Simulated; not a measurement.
**NiSb: a trial structure relaxed**

Where does NiSb go from the start given, structure reported for this formula (P6_3/mmc, No. 194)?

Computed with an electronic-structure code (DFT PBE, scalar-relativistic, plane waves, PAW, unless a step's input says otherwise).

## (1) The system as given

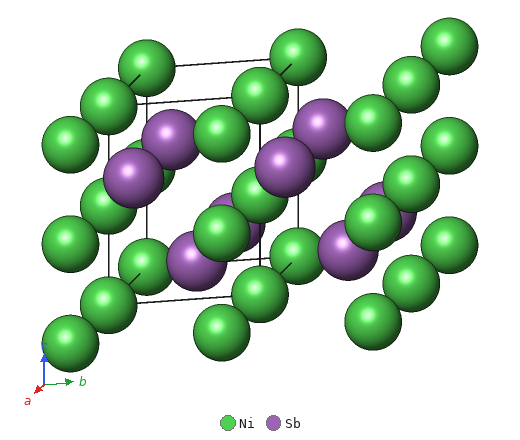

The starting structure, seen slightly off an axis (nickel green, antimony purple). 2×2×1 cells are drawn. Atoms on the faces are drawn again on the opposite ones.

Coordinates:

```cif
data_structure
_symmetry_space_group_name_H-M 'P 1'
_symmetry_Int_Tables_number 1
_cell_length_a 3.9400
_cell_length_b 3.9400
_cell_length_c 5.1400
_cell_angle_alpha 90.000
_cell_angle_beta 90.000
_cell_angle_gamma 120.000
_cell_volume 69.10
loop_
_atom_site_label
_atom_site_type_symbol
_atom_site_fract_x
_atom_site_fract_y
_atom_site_fract_z
_atom_site_occupancy
Ni1 Ni 0.00000 0.00000 0.00000 1
Ni2 Ni 0.00000 0.00000 0.50000 1
Sb1 Sb 0.33333 0.66667 0.25000 1
Sb2 Sb 0.66667 0.33333 0.75000 1
```

## (2) Quick check of gap, pressure and forces

Contents of input.yaml:

```yaml
crystal:
  lattice:
    - [3.9399999606, 0.0, 0.0]
    - [-1.9699999803, 3.4121400568, 0.0]
    - [0.0, 0.0, 5.14]
  atoms:
    - { symbol: Ni, position: [0.0, 0.0, 0.0], spin: 2.0 }
    - { symbol: Ni, position: [0.0, 0.0, 0.5], spin: 2.0 }
    - { symbol: Sb, position: [0.3333333333, 0.6666666667, 0.25] }
    - { symbol: Sb, position: [0.6666666667, 0.3333333333, 0.75] }
basis:
  ecutwfc: 420
kpoints:
  mp_grid: { grid: [6, 6, 4] }
hamiltonian:
  xc: pbe
scf:
  occupations: { method: gaussian, width: 0.1 }
  lower_state_search: "off"
output:
  forces: true
  stress: true
  eigenvalues: true
  populations: true
magnetization:
  spin_polarized: true
```

Run with:

```sh
dft run input.yaml --threads 1 --pin off --max-ram 2560MiB --backend cpu --events-out ev --progress --plain --runs-dir out
```

Standard output (excerpt; [...] marks lines left out):

```text
[...]
SCF converged after 13 iterations
Magnetization: -0.0000 μB (33.0000 up, 33.0000 down)
Absolute magnetization: 0.0000 μB (∫|ρ↑−ρ↓|, with the PAW one-centre terms)
Spin contamination: 0.0000 ħ² per cell (⟨S²⟩ above its minimum at these occupations)
Per-site moments (μB) at R_I (Å): [(-1.1515770706022192e-6, 1.060125), (-1.1515770705473471e-6, 1.060125), (-4.748587046654507e-8, 1.0777037736778277), (-4.748587017903136e-8, 1.0777037736778277)]
Free energy (F): -24649.425530 eV
[...]
E sigma→0 (E₀):  -24649.418923 eV
Entropy (-TS):   -0.013214 eV (-3.303 meV/atom)
Fermi energy:    15.184776 eV
[...]
--- Forces (eV/Å), atoms counted from 1 ---
  atom   1  Ni     0.00000000    -0.00000000    -0.00000000
  atom   2  Ni     0.00000000    -0.00000000     0.00000000
  atom   3  Sb     0.00000000    -0.00000000     0.00000000
  atom   4  Sb     0.00000000     0.00000000     0.00000000
[...]
--- Stress (GPa, compression-positive) ---
        2.595812       0.000000       0.000000
       -0.000000       2.595812       0.000000
        0.000000       0.000000       2.917853
  P = ⅓ Tr σ = 2.7032 GPa (27.032 kbar)
--- Band table (eV; the first three rows and the last of 42) ---
[...]
--- Löwdin populations: 4 sites ---
  site symbol       q [e]    m [muB]
     0     Ni     17.6458    -0.0000
     1     Ni     17.6458    -0.0000
     2     Sb     15.1186    -0.0000
     3     Sb     15.1186    -0.0000
  spilling = 0.007141 (of n_electrons = 66.000000)
```

Run time: 10 s. Hardware: 1 thread of Intel Xeon Platinum 8375C at 2.90GHz (Ice Lake), shared host; peak memory 0.46 GiB.

By site:

```csv
atom,Löwdin electrons
Ni1,17.65
Ni2,17.65
Sb3,15.12
Sb4,15.12
```

The Löwdin counts miss 0.47 of the 66 electrons, which the atomic orbitals do not span, so they are no charges.

Read-out: pressure 2.7 GPa, largest force 0.00 eV/Å, gap on this mesh none (metal). By this gap the next run takes a mesh of 12×12×10.

## (3) The relaxation

Contents of input.yaml:

```yaml
crystal:
  lattice:
    - [3.9399999606, 0.0, 0.0]
    - [-1.9699999803, 3.4121400568, 0.0]
    - [0.0, 0.0, 5.14]
  atoms:
    - { symbol: Ni, position: [0.0, 0.0, 0.0] }
    - { symbol: Ni, position: [0.0, 0.0, 0.5] }
    - { symbol: Sb, position: [0.3333333333, 0.6666666667, 0.25] }
    - { symbol: Sb, position: [0.6666666667, 0.3333333333, 0.75] }
basis:
  ecutwfc: 420
kpoints:
  mp_grid: { grid: [12, 12, 10] }
hamiltonian:
  xc: pbe
scf:
  occupations: { method: gaussian, width: 0.1 }
output:
  forces: true
  stress: true
  eigenvalues: true
  write_density: true
  write_potential: true
  elf: true
  volumetric_format: npy
relax:
  adjacent_minimum: "off"
  f_tol: 0.01
  max_steps: 80
  cell: { stress_tol: 0.05 }
```

Run with:

```sh
dft run input.yaml --threads 1 --pin off --max-ram 2560MiB --backend cpu --events-out ev --progress --plain --runs-dir out
```

Standard output (excerpt; [...] marks lines left out):

```text
Warning: RAYON_NUM_THREADS=1 ignored (pool sized by the plan → 1); use --threads N
[...]
Pseudopotentials: kind: paw
Pseudopotential: Ni, paw, valence charge 18, recommended cutoff 420 eV (normal), Ni.paw
Pseudopotential: Sb, paw, valence charge 15, recommended cutoff 420 eV (normal), Sb.paw
Functional definition: PBE
[...]
Crystal: 4 atoms, lattice volume = 69.101 Å³
Basis set: ecut = 420 eV, 1385 PW (Γ), exchange–correlation on 54×54×72 points (8 copies of the dense FFT grid, shifted against one another)
Bands: 40, of which v1, the nominal top of the filled ones, is band 33 counted from 1 (32 counted from 0)
Symmetry: 24 space group operations
Space group: P63/mmc (ITA 194), of the structure as read, at distance tolerance 4.1e-5 Å
k-points: 114 of 1440
[...]
  atom   4  Sb    -0.00000000    -0.00000000     0.00000000
[...]
--- Stress (GPa, compression-positive) ---
       -0.032391       0.000000       0.000000
        0.000000      -0.032391       0.000000
        0.000000       0.000000      -0.033686
  P = ⅓ Tr σ = -0.0328 GPa (-0.328 kbar)
--- Band table (eV; the first three rows and the last of 114) ---
[...]
--- Relaxed structure (3 steps of the walk, 3 accepted, 1 SCFs on fresh bases) ---
  F+E_penalty+E_count = -24649.45940412 eV   max|allowed force component| = 2.776e-17 eV/Å   (the final SCF, on the basis selected at the relaxed cell)
  cell:  # Å, volume = 70.6043 Å³
    - [3.976030302338089, 0.0, 0.0]
    - [-1.9880151511690445, 3.443343248041507, 0.0]
    - [0.0, 0.0, 5.157044430602641]
  atoms:
    - { symbol: Ni, position: [-1.972579730427962e-34, -1.1738384175426795e-35, 0.0] }
    - { symbol: Ni, position: [-1.8109603820173685e-34, -1.174757093666759e-35, 0.5] }
    - { symbol: Sb, position: [0.3333333333333333, 0.6666666666666667, 0.25] }
    - { symbol: Sb, position: [0.6666666666666667, 0.33333333333333326, 0.7499999999999999] }
```

It took 62 s on 1 thread of Intel Xeon Platinum 8375C at 2.90GHz (Ice Lake), shared host; peak memory 0.58 GiB.

The steps of the relaxation:

```csv
step,E - E(step 1) (eV/cell),largest force component (eV/Å),pressure (GPa),volume (Å³)
1,0.0000,0.0000,2.52,69.10
2,-0.0108,0.0000,-0.49,70.90
3,-0.0114,0.0000,-0.02,70.60
4,-0.0120,0.0000,-0.03,70.60
```

Step 1 is the start. Step 4 repeats the geometry before it on a plane-wave basis chosen anew for that cell, so its energy need not be comparable with the rows above.

|  | before | after | change |
| --- | --- | --- | --- |
| a (Å) | 3.940 | 3.976 | +0.9 % |
| b (Å) | 3.940 | 3.976 | +0.9 % |
| c (Å) | 5.140 | 5.157 | +0.3 % |
| volume (Å³/atom) | 17.28 | 17.65 | +2.2 % |
| shortest distance (Å) | 2.570 | 2.579 | +0.3 % |
| space group (0.01 Å) | P6_3/mmc | P6_3/mmc | same |

The run keeps the 24 symmetry operations of the start, so it could not have lowered the symmetry.

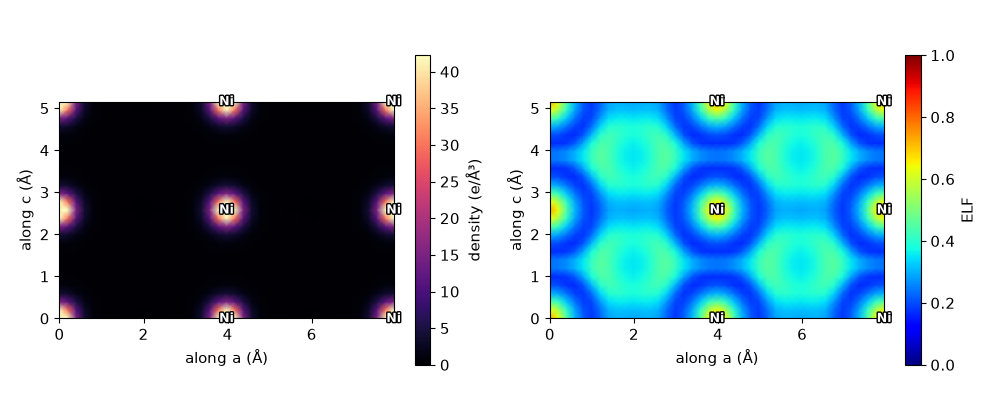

Density (left) and ELF (right) in a lattice plane of the grid's cell (edges 3.98 and 5.16 Å, at 1.000 of the third edge), which holds Ni. Only atoms in the plane are labelled; the density scale stops at 42.24 e/Å³. Both are smooth fields of the valence electrons: close to the nuclei they are not physical.

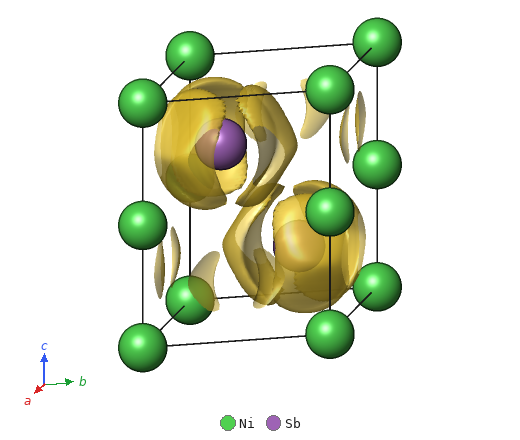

Surface of ELF = 0.41, drawn in one cell.

Maxima of ELF outside the ion cores: 0.51 beside Sb, off the lines to its neighbours, 1.3 Å from Sb; 0.47 on the Sb–Ni line, 1.3 Å from Sb.

## (4) Changed: mp_grid.grid [4, 4, 3]

Edit input.yaml of step 3 so:

```diff
@@ -13,3 +13,3 @@
 kpoints:
-  mp_grid: { grid: [12, 12, 10] }
+  mp_grid: { grid: [4, 4, 3] }
 hamiltonian:
@@ -20,8 +20,4 @@
   forces: true
+  eigenvalues: true
   stress: true
-  eigenvalues: true
-  write_density: true
-  write_potential: true
-  elf: true
-  volumetric_format: npy
 relax:
```

Run with:

```sh
dft run input.yaml --threads 1 --pin off --max-ram 2560MiB --backend cpu --events-out ev --progress --plain --runs-dir out
```

Standard output (excerpt; [...] marks lines left out):

```text
Warning: RAYON_NUM_THREADS=1 ignored (pool sized by the plan → 1); use --threads N
[...]
Pseudopotentials: kind: paw
Pseudopotential: Ni, paw, valence charge 18, recommended cutoff 420 eV (normal), Ni.paw
Pseudopotential: Sb, paw, valence charge 15, recommended cutoff 420 eV (normal), Sb.paw
Functional definition: PBE
[...]
Crystal: 4 atoms, lattice volume = 69.101 Å³
Basis set: ecut = 420 eV, 1385 PW (Γ), exchange–correlation on 54×54×72 points (8 copies of the dense FFT grid, shifted against one another)
Bands: 40, of which v1, the nominal top of the filled ones, is band 33 counted from 1 (32 counted from 0)
Symmetry: 24 space group operations
Space group: P63/mmc (ITA 194), of the structure as read, at distance tolerance 4.1e-5 Å
k-points: 8 of 48
[...]
SCF iter   1: F=—  HF=-24649.466797 eV  |F-HF|=—  |Δ(HF+E_count)|=         —  Δρ=6.17e-3  dr2=1.88e-2  ethr=1.77e-3  ⟨swp⟩=6.9  Hψ=1289  notcnv=0
[...]
--- Stress (GPa, compression-positive) ---
       -0.004173       0.000000       0.000000
        0.000000      -0.004173      -0.000000
        0.000000      -0.000000      -0.022759
  P = ⅓ Tr σ = -0.0104 GPa (-0.104 kbar)
--- Band table (eV; the first three rows and the last of 8) ---
[...]
--- Relaxed structure (4 steps of the walk, 4 accepted, 1 SCFs on fresh bases) ---
  F+E_penalty+E_count = -24649.47609858 eV   max|allowed force component| = 5.435e-17 eV/Å   (the final SCF, on the basis selected at the relaxed cell)
  cell:  # Å, volume = 70.5143 Å³
    - [3.9771380376166237, -1.4793285136000851e-33, 0.0]
    - [-1.9885690188083118, 3.444302574933386, 0.0]
    - [0.0, 0.0, 5.14760551789666]
  atoms:
    - { symbol: Ni, position: [1.6296651461404237e-35, 7.643385352342072e-36, 1.0672451952990934e-38] }
    - { symbol: Ni, position: [4.980692570317598e-35, -3.9392832200532207e-35, 0.49999999999999994] }
    - { symbol: Sb, position: [0.3333333333333333, 0.6666666666666667, 0.24999999999999997] }
    - { symbol: Sb, position: [0.6666666666666667, 0.33333333333333326, 0.7499999999999999] }
```

Wall time 8.2 s (1 thread of Intel Xeon Platinum 8375C at 2.90GHz (Ice Lake), shared host); peak memory 0.39 GiB.

```csv
run,ending,energy change,pressure (GPa),gap (eV),force (eV/Å),cycles,time
step 3,converged,0,0.0,0.00,0.00,-,62 s
variant,converged,-4.2 meV/atom,0.0,0.00,0.00,-,8.2 s
```

Changing the k-point mesh moves the energy by -4.2 meV/atom, and the final volume goes from 70.60 to 70.51 Å³. The energy is not variational in the mesh, so the sign tells nothing. These settings are too coarse to quote as the system's properties.

## (5) Results

Formation energies count from the elements, computed with the same settings in runs not shown here.

| quantity | value |
| --- | --- |
| cell | a = 3.976 Å, b = 3.976 Å, c = 5.157 Å, α = 90.00°, β = 90.00°, γ = 120.00° |
| space group | P6_3/mmc (No. 194) |
| volume | 17.65 Å³/atom |
| gap on the mesh | none (metal) |
| formation energy from the elements | -0.259 eV/atom |

The space group stayed P6_3/mmc, and from the first guess the volume went from 17.28 to 17.65 Å³/atom. With -0.26 eV/atom it lies under the elements, which doesn't yet make it stable against other compounds of them. Spin-orbit coupling is left out for Sb. A spin-polarised run here lost its starting moments, which speaks against magnetism, though one start doesn't rule it out.
